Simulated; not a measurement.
Run report: Ag, single-point calculation

Ag (2 atoms in the cell), computed with DFT PBE, scalar-relativistic, plane waves, PAW, no spin polarisation.

The structure derives from an entry of the Crystallography Open Database. It belongs to a series of runs on one base structure; here: strain +0.080 along x and y, +0.080 along z, atoms carried along.

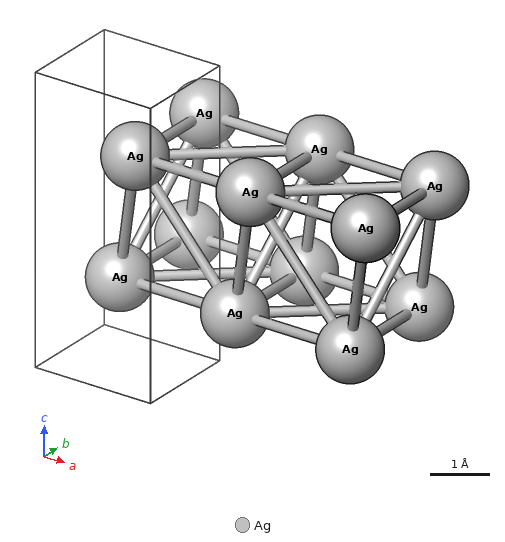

**Figure 1.** The structure as given in the input (ball-and-stick view of the cell of the calculation, repeated 3 × 2 × 1, seen slightly off an axis). Near neighbours in the crystal (not all of them lie inside the picture): Ag has 12 Ag at 3.17 Å.

### The input
```yaml
crystal:
  lattice:
    - [3.1689111812, 0.0, 0.0]
    - [-1.5844555906, 2.7443575853, 0.0]
    - [0.0, 0.0, 5.1830041513]
  atoms:
    - { symbol: Ag, position: [0.3333333333, 0.6666666667, 0.25] }
    - { symbol: Ag, position: [0.6666666667, 0.3333333333, 0.75] }
basis:
  ecutwfc: 420
kpoints:
  mp_grid: { grid: [24, 24, 12] }
hamiltonian:
  xc: pbe
scf:
  occupations: { method: gaussian, width: 0.15 }
output:
  forces: true
  stress: true
  eigenvalues: true
```

Run on 2 threads of Intel Xeon @ 2.50GHz (Skylake/Cascade Lake), 12 GiB of memory available, shared host.

Run as:
```bash
dft run input.yaml --threads 2 --pin off --max-ram 5120MiB --backend cpu --events-out ev --progress --plain --runs-dir out
```

### What the program printed
```
Engine: dft, x86_64-unknown-linux-gnu
Pseudopotentials: kind: paw
Pseudopotential: Ag, paw, valence charge 19, recommended cutoff 420 eV (normal), Ag.paw
Functional definition: PBE
  parameter kappa = 0.804
  parameter beta = 0.06672455060314922
  exchange = pbe_x(kappa = kappa, mu = beta*pi^2/3)
  correlation = pbe_c(beta = beta)
Crystal: 2 atoms, lattice volume = 45.075 Å³
Basis set: ecut = 420 eV, 893 PW (Γ), exchange–correlation on 48×48×72 points (8 copies of the dense FFT grid, shifted against one another)
Bands: 23, of which v1, the nominal top of the filled ones, is band 19 counted from 1 (18 counted from 0)
Symmetry: 24 space group operations
Space group: P63/mmc (ITA 194), of the structure as read, at distance tolerance 3.6e-5 Å
k-points: 427 of 6912
Non-local potential: Ag, projectors of the file, l = 0: 3, l = 1: 2, l = 2: 2, l = 3: 1
PAW form: soft (Blöchl's): semilocal exchange-correlation on the pseudo side does not see the compensation charge
PAW one-centre angular grid: Ag, 590 points (default); XC on 64 Gauss nodes
Initial density: superposition of atomic densities (neutral atoms: chi_scale 0, normalization atom), corrected by the library's trained network
Initial wavefunctions: pseudopotential atomic-orbital guess
Functional: x = pbe(κ = 0.804, μ = 0.2195149727645171), c = pbe(β = 0.06672455060314922)
SCF iter   1: F=—  HF=-15180.694164 eV  |F-HF|=—  |Δ(HF+E_count)|=         —  Δρ=1.12e-3  dr2=4.34e-4  ethr=1.77e-3  ⟨swp⟩=4.4  Hψ=35586  notcnv=0
preconditioner: auto → Kerker (q_TF=auto, 2.652 Å⁻¹)  [metal: Δε(μ)=0.004 eV  Ē_g=9.385 eV  σ=0.150 eV  W_gap=0.01  n_scr=22 (ndim 8)  ℏωp=25.9 eV  f_vac=0.000  D(μ)=0.67/eV (n_scr^D=2)]
SCF iter   2: F=—  HF=-15180.694734 eV  |F-HF|=—  |Δ(HF+E_count)|=   5.70e-4  Δρ=4.56e-4  dr2=5.22e-5  ethr=1.14e-6  ⟨swp⟩=3.3  Hψ=24311  notcnv=0
SCF iter   3: F=—  HF=-15180.694795 eV  |F-HF|=—  |Δ(HF+E_count)|=   6.16e-5  Δρ=2.12e-4  dr2=1.32e-5  ethr=1.37e-7  ⟨swp⟩=2.3  Hψ=13770  notcnv=0
SCF iter   4: F=—  HF=-15180.694814 eV  |F-HF|=—  |Δ(HF+E_count)|=   1.87e-5  Δρ=4.29e-5  dr2=8.40e-7  ethr=3.48e-8  ⟨swp⟩=2.0  Hψ=14366  notcnv=0
iter 5 did not close the SCF: its close was put off for the readings that it lacked (scf_convergence_deferred on its scf_iter line)
SCF iter   5: F=-15180.694814 eV  HF=-15180.694814 eV  |F-HF|=9.28e-9  |Δ(HF+E_count)|=   2.58e-7  Δρ=1.27e-5  dr2=7.17e-8  ethr=2.21e-9  ⟨swp⟩=2.2  Hψ=14535  notcnv=0
SCF iter   6: F=-15180.694814 eV  HF=-15180.694814 eV  |F-HF|=3.49e-10  |Δ(HF+E_count)|=   8.56e-9  Δρ=2.21e-6  dr2=1.69e-9  ethr=1.89e-10  ⟨swp⟩=2.5  Hψ=34760  notcnv=0
SCF 1 converged in 6 iterations: F = -15180.694814 eV  dr2 = 1.69e-9
  greatest PAW one-centre occupation: 1.000 electrons in one spin orbital (limit 2), on the Ag atom at site 1 (counted from 0), in its partial waves of l = 0
```

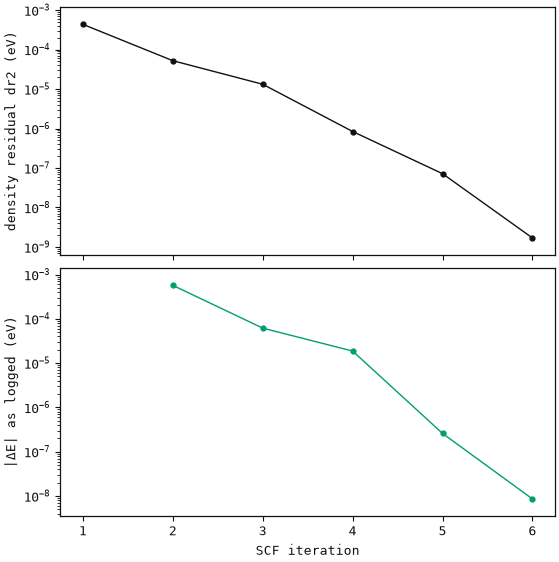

**Figure 2.** Convergence of the self-consistent field: density residual dr2 and size of the energy change against the SCF iteration. The residual falls at every step.

```
SCF converged after 6 iterations
Free energy (F): -15180.694814 eV
Harris-Foulkes:  -15180.694814 eV  (|F-HF|=3.49e-10)
Internal energy: -15180.687278 eV  (E = F + TS)
E sigma→0 (E₀):  -15180.691046 eV
Entropy (-TS):   -0.007536 eV (-3.768 meV/atom)
Fermi energy:    11.958152 eV
--- Per-component energies (eV) ---
  E_band       = -651.283404
  E_kinetic    = 1050.474932
  E_local      = -5239.077347  (includes V_loc(G=0)·N_el)
  E_nonlocal   = 162.043591
  E_hartree    = 2333.166157
  E_xc         = -366.400366
  E_vxc        = -465.123437  (∫ρ·V_xc dr)
  E_paw        = -7805.762026  (= ΣΔE_a)
  E_vpaw       = -825.931942  (= ΣTr[D̂ρ^β])
  E_aug_tail   = 0.000633  (compensation charges beyond the density's cutoff)
  E_ewald      = -5315.132852
  E_smearing   = -0.007536  (= −TS)
  E_closure    = 0.000000  (closes the sum)
  Σ components = -15180.694814   (vs F -15180.694814, Δ=0.00e0)
--- Forces (eV/Å), atoms counted from 1 ---
  atom   1  Ag    -0.00000000     0.00000000     0.00000000
  atom   2  Ag    -0.00000000    -0.00000000     0.00000000
  max |Σ_I F_I| component: 4.63e-18 eV/Å
--- Stress (GPa, compression-positive) ---
      -10.799377       0.000000       0.000000
        0.000000     -10.799377       0.000000
        0.000000       0.000000     -10.614828
  P = ⅓ Tr σ = -10.7379 GPa (-107.379 kbar)
--- Band table (eV; the first three rows and the last of 427) ---
  k-point 0: bands = ["-79.4706", "-79.4666", "-42.9778", "-42.9348", "-42.9348", "-42.9267", "-42.9267", "-42.9265", "5.9257", "6.9365", "7.9022", "7.9688", "7.9688", "8.1078", "8.1078", "8.3250", "8.3250", "8.9440", "8.9440", "12.1581", "14.1699", "26.5203", "27.0472"]
  k-point 1: bands = ["-79.4706", "-79.4667", "-42.9769", "-42.9347", "-42.9347", "-42.9273", "-42.9268", "-42.9268", "5.9694", "6.9445", "7.8960", "7.9584", "7.9584", "8.0990", "8.0990", "8.3486", "8.3486", "8.9403", "8.9403", "11.7158", "14.6916", "26.4846", "27.0769"]
  k-point 2: bands = ["-79.4704", "-79.4669", "-42.9744", "-42.9343", "-42.9343", "-42.9299", "-42.9272", "-42.9272", "6.0982", "6.9671", "7.8805", "7.9363", "7.9363", "8.0746", "8.0746", "8.4095", "8.4095", "8.9281", "8.9281", "10.9157", "15.7305", "26.2792", "26.9606"]
  k-point 426: bands = ["-79.4656", "-79.4656", "-42.9685", "-42.9685", "-42.9587", "-42.9587", "-42.9377", "-42.9377", "7.4381", "7.4381", "7.7462", "7.7462", "8.0748", "8.0748", "8.3693", "8.3693", "8.9701", "8.9701", "15.3895", "15.3895", "16.1431", "16.1431", "16.5695"]
```

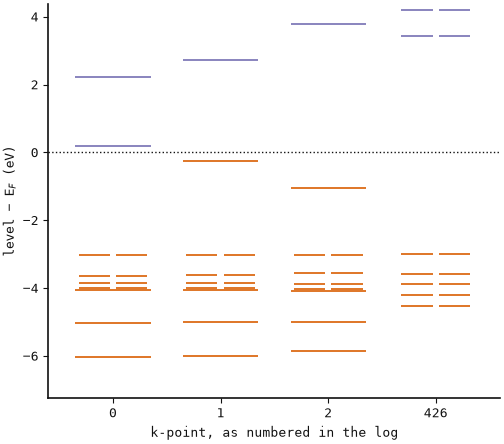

**Figure 3.** Kohn–Sham levels near the Fermi level (dotted) at the few k-points that the log prints; levels within 0.02 eV of each other stand side by side. The system is metallic on the full mesh.

### Results in brief

```tsv
quantity	value
outcome	converged
space group (tolerance 0.01 Å)	P6₃/mmc (194)
electrons treated	38
free energy	−15180.6948 eV
Fermi energy	11.958 eV
gap on the k-point mesh	none (metallic)
pressure	−10.74 GPa
largest force (length of the vector)	under 0.001 eV/Å
wall time	14 s (CPU time 27 s)
peak memory	0.64 GiB
```

### Notes

The cell is under a tension of 10.7 GPa at this level, so it is not at its equilibrium volume.
